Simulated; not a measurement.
# Electron–phonon coupling in SrBi₃

SrBi₃ (space group Pm3̄m, No. 221); a = 4.984 Å. Computed with PBEsol: phonons by linear response on 3 × 3 × 3 wavevectors and couplings interpolated to a 16 × 16 × 16 mesh, at the computed lattice constants.

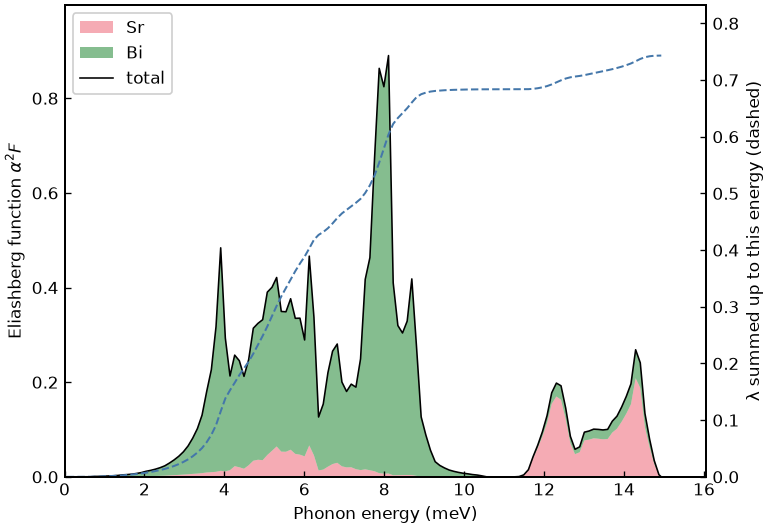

α²F counts the phonons at each energy, weighted by how strongly they scatter electrons at the Fermi level; λ is twice the integral of α²F(ω)/ω. The dashed line ends at λ = 0.74. Half of it comes from phonons under 5.9 meV, although α²F peaks at 8.1 meV: each phonon counts with one over its energy. Bi accounts for 86 % of λ. The logarithmic mean of the phonon energies, weighted by the coupling, is 5.9 meV. With μ* = 0.1 for the Coulomb repulsion the Allen–Dynes formula turns these numbers into a superconducting transition near 2.8 K, an estimate that depends strongly on λ and μ*. The density of states at the Fermi level is 0.87 per eV, spin and cell. Halving the mesh of the coupling within this run changes λ by 11 %, so it is settled no better than that.

Spin–orbit coupling is left out; with Bi in the crystal it can change these values noticeably.

Measured cost: 59 s on 1 × NVIDIA GB200 (shared by up to 2 runs) with 16 threads of Arm Neoverse V2, shared host (DFPT phonons and electron-phonon coupling, PBEsol, SrBi3, 4 atoms, k-mesh 12×12×12, cutoff 420 eV, q-mesh 3×3×3, dense mesh 16×16×16).
